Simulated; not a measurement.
**In2O3: density, localisation and related maps**

Input

```
crystal:
  lattice:
    - [2.7875465222, 1.609390735, 4.8364666667]
    - [-2.7875465222, 1.609390735, 4.8364666667]
    - [0.0, -3.2187814699, 4.8364666667]
  atoms:
    - { symbol: In, position: [0.357202137, 0.357202137, 0.357202137] }
    - { symbol: In, position: [0.142797863, 0.142797863, 0.142797863] }
    - { symbol: In, position: [0.642797863, 0.642797863, 0.642797863] }
    - { symbol: In, position: [0.857202137, 0.857202137, 0.857202137] }
    - { symbol: O, position: [0.5465056545, 0.9534943455, 0.25] }
    - { symbol: O, position: [0.25, 0.5465056545, 0.9534943455] }
    - { symbol: O, position: [0.9534943455, 0.25, 0.5465056545] }
    - { symbol: O, position: [0.4534943455, 0.0465056545, 0.75] }
    - { symbol: O, position: [0.75, 0.4534943455, 0.0465056545] }
    - { symbol: O, position: [0.0465056545, 0.75, 0.4534943455] }
basis:
  ecutwfc: 520.0
kpoints:
  mp_grid: { grid: [6, 6, 6] }
hamiltonian:
  xc: pbe
scf:
  occupations: { method: gaussian, width: 0.05 }
output:
  forces: true
  stress: true
  eigenvalues: true
  write_density: true
  write_potential: true
  elf: true
  volumetric_format: npy
```

Command:

```sh
dft run input.yaml --threads 2 --pin off --max-ram 4096MiB --backend cpu --events-out ev --progress --plain --runs-dir out
```

Below, planes, directions and counts refer to the conventional cell (a = 5.58 Å, b = 5.58 Å, c = 14.51 Å, α = 90.00°, β = 90.00°, γ = 120.00°).

Space group R-3c; computed pressure about 2 GPa in this cell.

These are results of an electronic-structure code, DFT PBE, scalar-relativistic, plane waves, PAW, not measurements.

In a PAW calculation such maps are meaningful between the atoms, not at the nuclei.

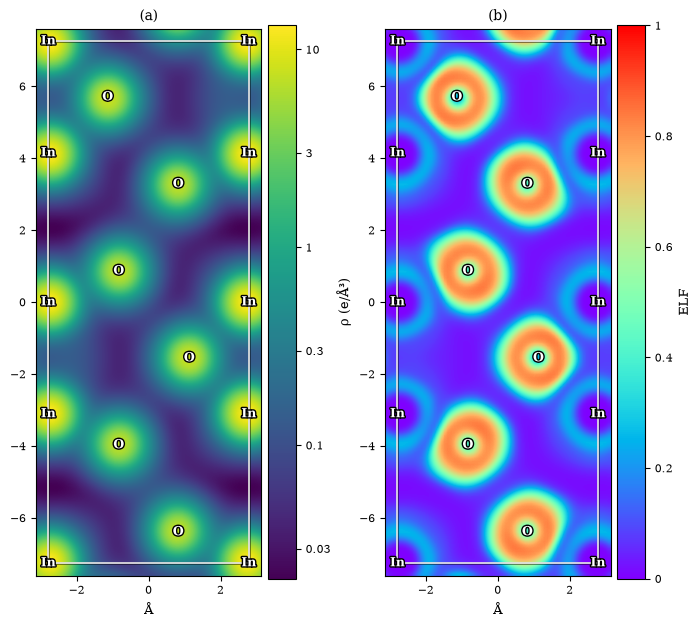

Figure 1. (a) valence charge density (pseudo); (b) electron localisation function on the (010) plane of the conventional cell.

**Interpret the plot.**

Atoms in the plane: In and O.
In–O (2.15 Å): ρ at the midpoint is about 0.53 e/Å³; the ELF peaks at about 0.80 in the valence shell of O, 0.6 Å from its nucleus, and is about 0.15 at the midpoint (no localised pair shows between them).
In–O (2.27 Å): ρ at the midpoint is about 0.41 e/Å³; the ELF peaks at about 0.85 in the valence shell of O, 0.6 Å from its nucleus, and drops to about 0.15 between the two atoms (no shared electron pair shows on this line).
Between the atoms the lowest density in this plane is 0.02 e/Å³.

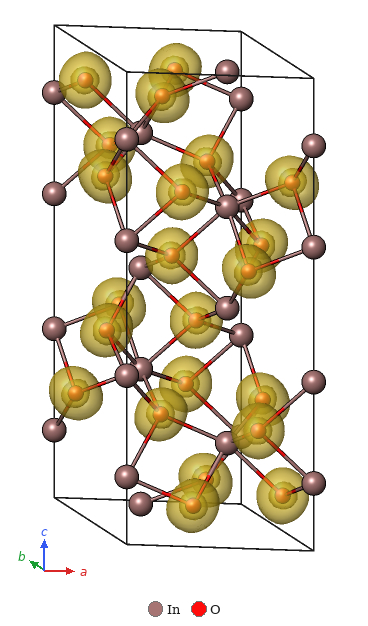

Figure 2. Isosurface of the electron localisation function at 0.75 (yellow), seen slightly off an axis. Only the valence region is drawn (cores and ρ < 0.01 e/Å³ removed). Sticks mark near contacts.

**What do the ELF domains correspond to?**

The surface consists of 18 regions wrapped around O (the valence shell of each), counted in one cell of 30 atoms. Regions shared between cells count once.

**Does the calculation make it a metal, or give it a gap?**

It is gapped, with a Kohn–Sham gap of 1.1 eV on the k-point mesh, an upper bound to the gap of this method.

Run time: the PBE single point behind this (10 atoms in its input) took 11 s on 2 threads of Intel Xeon Platinum 8375C (Ice Lake), with a peak memory of 0.61 GiB. The host was shared with other jobs. The program was a development build.
